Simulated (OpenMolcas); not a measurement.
## Multiconfigurational calculation for Ti²⁺

System: Ti²⁺, among 8 point charges of −1.6 e at 2.14 Å, cube (Oh), whose field is part of the energies.
Method: state-averaged SS-CASPT2, IPEA shift 0.25, imaginary shift 0.1 hartree, closed shells 3s 3p correlated, active space 2 electrons in the shell 3d, basis ANO-RCC-VDZP, DKH2 scalar Hamiltonian, spin-orbit coupling by RASSI with atomic mean-field integrals (OpenMolcas).

**Results in brief**

- outcome: converged; degenerate states are split by up to 442 cm⁻¹
- energy of the lowest spin-free term: −858.67431 hartree
- energy of the lowest spin-orbit level: −858.67433 hartree
- CASPT2 correlation energy: −0.2371 hartree
- largest spread among components of a term: 441.8 cm⁻¹
- lowest reference weight: 0.928
- hardware: 1 thread of Arm Neoverse V2, 24 GiB of memory available, shared host
- wall time: 1.5 s

**Remarks**

The components of ³T1, which symmetry makes degenerate, are split by 442 cm⁻¹ in CASPT2, and those of 4 more by over 50 cm⁻¹. This is an artefact; the levels of such states rest on averages and are uncertain by about as much. Caveats: point charges lack covalency, field too small at true ligand charges.

**The input**
```
&GATEWAY
Coord
1

Ti 0.0 0.0 0.0
Basis=ANO-RCC-VDZP
Group=XYZ
NoMove
AngMom=0.0 0.0 0.0
AMFI
XField
4 Angstrom 0
1.235530 1.235530 1.235530 -1.600000
1.235530 1.235530 -1.235530 -1.600000
1.235530 -1.235530 1.235530 -1.600000
1.235530 -1.235530 -1.235530 -1.600000
&SEWARD
&RASSCF
FileOrb=start.orb
Symmetry=1
Spin=3
nActEl=2 0 0
Inactive=3 6
Ras2=5 0
CIRoot=10 10 1
SDav=10
CIMx=300
Iter=120 100
PrWF=0.3
OrbListing=Nothing
MaxOrb=0
>>> COPY $Project.JobIph JOB001
&RASSCF
FileOrb=start.orb
Symmetry=1
Spin=1
nActEl=2 0 0
Inactive=3 6
Ras2=5 0
CIRoot=15 15 1
SDav=15
CIMx=300
Iter=120 100
PrWF=0.3
OrbListing=Nothing
MaxOrb=0
>>> COPY $Project.JobIph JOB002
&RASSI
NrOfJobIphs=2 10 15
1 2 3 4 5 6 7 8 9 10
1 2 3 4 5 6 7 8 9 10 11 12 13 14 15
IphNames
JOB001
JOB002
EJob
SpinOrbit
DIPRint=1.0
SOCoupling=1000.0
Subsets=2
Property=9
'ANGMOM' 1 'ANGMOM' 2 'ANGMOM' 3 'MLTPL  1' 1 'MLTPL  1' 2 'MLTPL  1' 3
'AMFI' 1 'AMFI' 2 'AMFI' 3
SOProperty=3
'ANGMOM' 1 'ANGMOM' 2 'ANGMOM' 3
>>> COPY JOB001 $Project.JobIph
&CASPT2
Multistate=10 1 2 3 4 5 6 7 8 9 10
NoMult
Frozen=2 3
IPEA=0.25
Imaginary=0.1
MaxIter=60
WThr=0.0 0.3 0.05
PrWF=0.5
NoMix
>>> COPY JOB002 $Project.JobIph
&CASPT2
Multistate=15 1 2 3 4 5 6 7 8 9 10 11 12 13 14 15
NoMult
Frozen=2 3
IPEA=0.25
Imaginary=0.1
MaxIter=60
WThr=0.0 0.3 0.05
PrWF=0.5
NoMix
```

The file start.orb holds starting orbitals from an earlier step. A driver script formed the levels outside the program, from RASSI's spin-orbit matrix and the CASPT2 energies (for multi-state variants, the effective Hamiltonian), averaged over the components of each term or state. The log and the time are those of the CASPT2 step.

Run as:
```bash
OMP_NUM_THREADS=1 MOLCAS_MEM=1689 MOLCAS_PROJECT=a pymolcas a.inp > a.log  # once for each step of the input, in one work folder
```

**Output (extracts)**
```
--- CASPT2 ---
Orbital specifications:
      -----------------------

      Symmetry species                           1   2
                                                ag  au
      Frozen orbitals                            2   3
      Inactive orbitals                          1   3
      Active orbitals                            5   0
      Secondary orbitals                         7  13
      Deleted orbitals                           0   0
      Number of basis functions                 15  19
Type of calculation                        SS-CASPT2
      Fock operator                              state-specific
      IPEA shift                                 0.25
      Real shift                                 0.00
      Imaginary shift                            0.10
      The input orbitals will be transformed to quasi-canonical
Reference energy:        -858.4371747217
      E2 (Non-variational):      -0.2369957483
      Shift correction:          -0.0001420112
      E2 (Variational):          -0.2371377594
      Total energy:            -858.6743124812
      Residual norm:              0.0000001408
      Reference weight:           0.95171
      Contributions to the CASPT2 correlation energy
      Active & Virtual Only:         -0.0071662475
      One Inactive Excited:          -0.0761842684
      Two Inactive Excited:          -0.1536452324
Reference energy:        -858.4050749493
      E2 (Non-variational):      -0.2339585022
      Shift correction:          -0.0001306051
      E2 (Variational):          -0.2340891073
      Total energy:            -858.6391640566
      Residual norm:              0.0000002803
      Reference weight:           0.95291
      Contributions to the CASPT2 correlation energy
      Active & Virtual Only:         -0.0061257062
      One Inactive Excited:          -0.0762892635
      Two Inactive Excited:          -0.1515435325
::    CASPT2 Root  1     Total energy:   -858.67431248
::    CASPT2 Root  2     Total energy:   -858.63916406
::    CASPT2 Root  3     Total energy:   -858.64005654
::    CASPT2 Root  4     Total energy:   -858.63908745
::    CASPT2 Root  5     Total energy:   -858.61678284
::    CASPT2 Root  6     Total energy:   -858.61699090
::    CASPT2 Root  7     Total energy:   -858.61879562
::    CASPT2 Root  8     Total energy:   -858.57809805
::    CASPT2 Root  9     Total energy:   -858.57978944
::    CASPT2 Root 10     Total energy:   -858.57859567
--- CASPT2 ---
Orbital specifications:
      -----------------------

      Symmetry species                           1   2
                                                ag  au
      Frozen orbitals                            2   3
      Inactive orbitals                          1   3
      Active orbitals                            5   0
      Secondary orbitals                         7  13
      Deleted orbitals                           0   0
      Number of basis functions                 15  19
Type of calculation                        SS-CASPT2
      Fock operator                              state-specific
      IPEA shift                                 0.25
      Real shift                                 0.00
      Imaginary shift                            0.10
      The input orbitals will be transformed to quasi-canonical
Reference energy:        -858.3847277137
      E2 (Non-variational):      -0.2482726852
      Shift correction:          -0.0002185562
      E2 (Variational):          -0.2484912414
      Total energy:            -858.6332189551
      Residual norm:              0.0000001372
      Reference weight:           0.94463
      Contributions to the CASPT2 correlation energy
      Active & Virtual Only:         -0.0142610347
      One Inactive Excited:          -0.0761836306
      Two Inactive Excited:          -0.1578280199
Reference energy:        -858.3847277137
      E2 (Non-variational):      -0.2482504552
      Shift correction:          -0.0002185639
      E2 (Variational):          -0.2484690191
      Total energy:            -858.6331967327
      Residual norm:              0.0000001371
      Reference weight:           0.94464
      Contributions to the CASPT2 correlation energy
      Active & Virtual Only:         -0.0142610419
      One Inactive Excited:          -0.0761780939
      Two Inactive Excited:          -0.1578113194
::    CASPT2 Root  1     Total energy:   -858.63321896
::    CASPT2 Root  2     Total energy:   -858.63319673
::    CASPT2 Root  3     Total energy:   -858.59764864
::    CASPT2 Root  4     Total energy:   -858.59727224
::    CASPT2 Root  5     Total energy:   -858.59778277
::    CASPT2 Root  6     Total energy:   -858.60102288
::    CASPT2 Root  7     Total energy:   -858.57617903
::    CASPT2 Root  8     Total energy:   -858.57636424
::    CASPT2 Root  9     Total energy:   -858.57633132
::    CASPT2 Root 10     Total energy:   -858.54176350
::    CASPT2 Root 11     Total energy:   -858.54176032
::    CASPT2 Root 12     Total energy:   -858.54094916
::    CASPT2 Root 13     Total energy:   -858.54119213
::    CASPT2 Root 14     Total energy:   -858.54093769
::    CASPT2 Root 15     Total energy:   -858.47695882
```

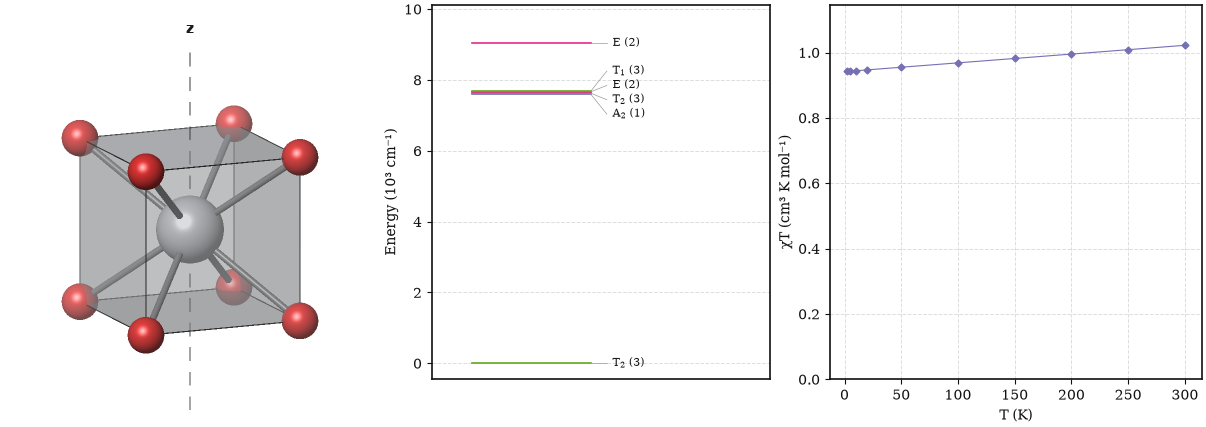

Fig. 1: Ti²⁺ (3d²) among 8 point charges of −1.6 e at 2.14 Å, arranged as: cube (Oh), with its levels and susceptibility. Labels give the representation in O, Td, D4 or D3 as the site allows (double group for half-integer spin) where it could be assigned and, in brackets, the degeneracy; spin-free states, where drawn, share the zero of the spin-orbit levels. Powder susceptibility by Van Vleck's formula. The ground level is T₂, 3-fold degenerate, 100 % from states of spin multiplicity 3. The next level lies at 7,590 cm⁻¹ (A₂). χT is 0.942 cm³ K mol⁻¹ at 2 K and 1.02 at 300 K, an effective moment of 2.86 μB.
